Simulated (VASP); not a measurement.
# CaRhO₃: which moments are parallel?

CaRhO₃, orthorhombic, space group Cmcm (No. 63). Collinear spins, PBE+U in VASP. Red arrows stand for moments up, blue ones for moments down; the arrows' direction in space is only a way to draw them. Other atoms are drawn small. Thin lines mark a cell that repeats in the calculation.

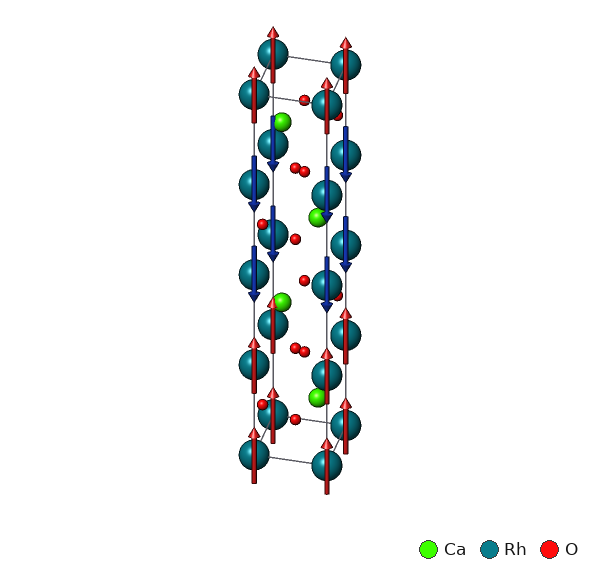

The Rh atoms carry 0.56 μB each, as VASP attributes them to the atoms. Weaker moments, up to 0.15 μB on O, have no arrow. Counted once each, as many moments point up as down, so the order is antiferromagnetic; the picture shows some atoms more than once. Seen from any one Rh atom, both Rh at 3.11 Å are parallel; of the 2 Rh at 3.65 Å, 1 is parallel and 1 antiparallel; of the 4 Rh at 4.80 Å, 2 are parallel and 2 antiparallel. One run doesn't tell whether another order has a lower energy.

The run (VASP, SCF, PBE+U, spin-polarised, CaRhO3, 20 atoms, k-mesh 8×8×2, cutoff 480 eV) took 12 min on 4 MPI ranks of AMD EPYC 7R43 (Zen 3), shared host.
